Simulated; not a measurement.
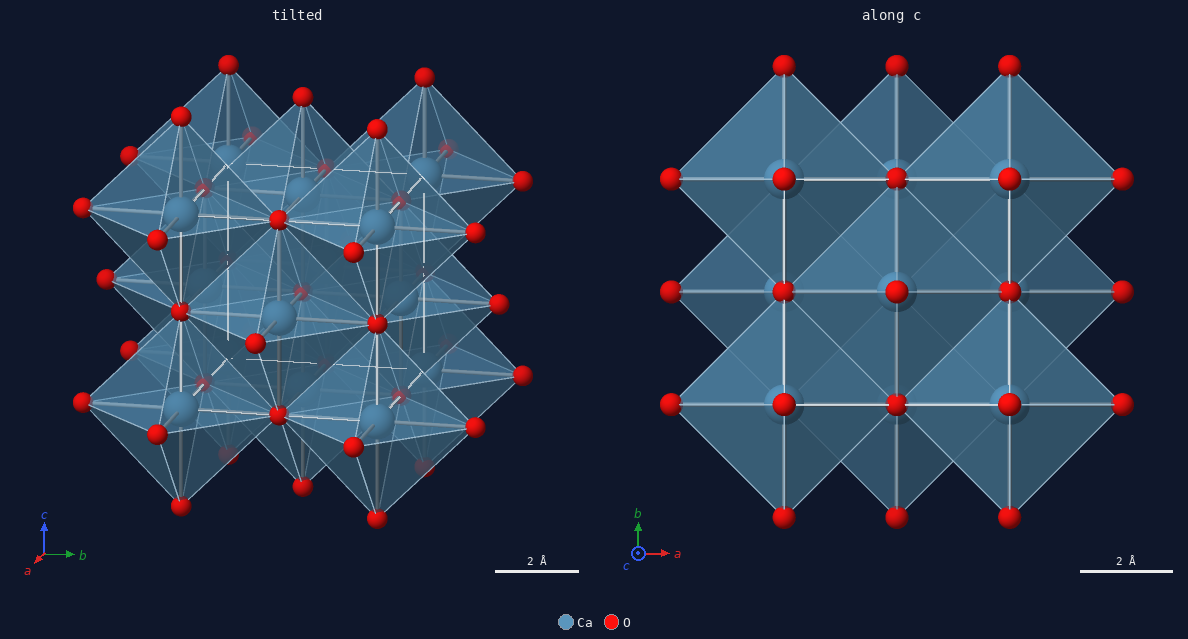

This polyhedral model is shown slightly off an axis and along the c axis. The lines enclose the conventional unit cell; boundary atoms appear with their images. A few atoms beyond the faces are included. Cell: a = 4.91 Å, b = 4.91 Å, c = 4.91 Å, α = 90.00°, β = 90.00°, γ = 90.00°.

The structure is a measured structure from the Crystallography Open Database, scaled to 100.6 % of the listed volume; no relaxation was done. It went into a calculation with the program.

Q: Describe the arrangement of the atoms.

A: This is CaO. The space group is Fm-3m (No. 225); the lattice is face-centred cubic. This arrangement goes by the name rock salt (NaCl type). Cell content 4 Ca, 4 O; Z = 4. The polyhedra are CaO6 octahedra; they share corners and edges. Each Ca atom is coordinated by six O in an octahedral arrangement at about 2.5 Å. O is surrounded by six Ca in an octahedral arrangement at about 2.5 Å.

Electronic-structure method: DFT, PAW plane waves, PBE. Parameters: 420 eV cutoff, k-points about 0.25 Å⁻¹ apart, Fermi-Dirac smearing of 0.1 eV, no spin polarisation.

Q: What does the calculation say: metal or gapped?

A: An insulator at this level, with a gap of 3.71 eV on the k-mesh.

Q: What does a Bader analysis give?

A: Ca +1.49 e; O -1.49 e.

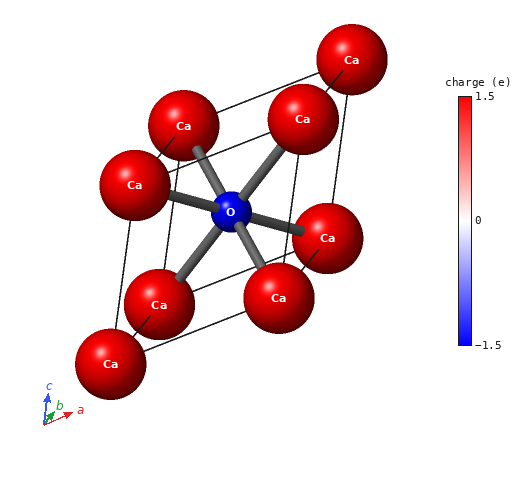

The atoms coloured by those charges. The run's cell of 2 atoms is drawn, so axes and origin can differ from the first picture.

Q: Is the structure in equilibrium?

A: No. All forces vanish to within 0.01 eV/Å. The pressure is -4.7 GPa, so the cell would contract.

Run time: the run behind this (2 atoms in its input) took 10 s of wall time on one thread (processor not recorded). The program was a development build.
